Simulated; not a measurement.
# Refractive index and extinction of BeS

BeS, cubic, space group F4̄3m (No. 216), a = 4.850 Å. The program computed the response with PBE, for independent particles, on a mesh of 8 × 8 × 8 k-points, with Gaussian lines of 0.47 eV full width. The curves follow from the dielectric function.

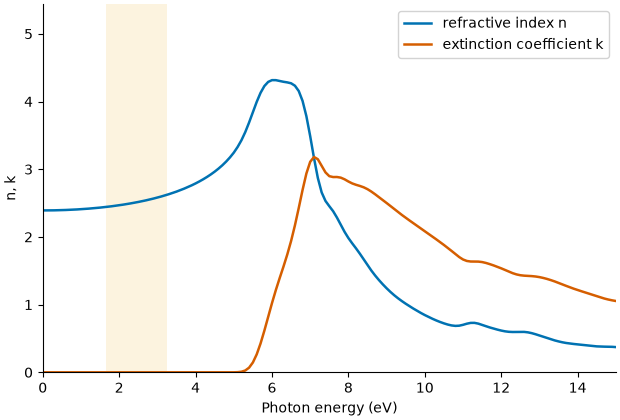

Far below the gap n is 2.39, and at 3 eV it has grown to 2.58. The smallest vertical gap on the mesh is 5.65 eV. n is largest at 6.0 eV, with 4.32. k, which sets how fast the wave dies away, is largest at 7.1 eV (3.18). Visible light is shaded.

Small bumps, above all near the onset, can be left over from the k-mesh. Excitons, which would raise the index near the gap, are left out. Local fields are left out too. The smallest gap of all, 3.11 eV on the mesh, is indirect; the weak absorption that sets in there needs phonons and is missing here. PBE as a rule gives too small a gap, and with it too large a refractive index.

The run (SCF and optical response, PBE, BeS, 2 atoms, k-mesh 8×8×8, cutoff 420 eV, dense mesh 8×8×8) took 0.78 s on 16 threads of Arm Neoverse V2, shared host.
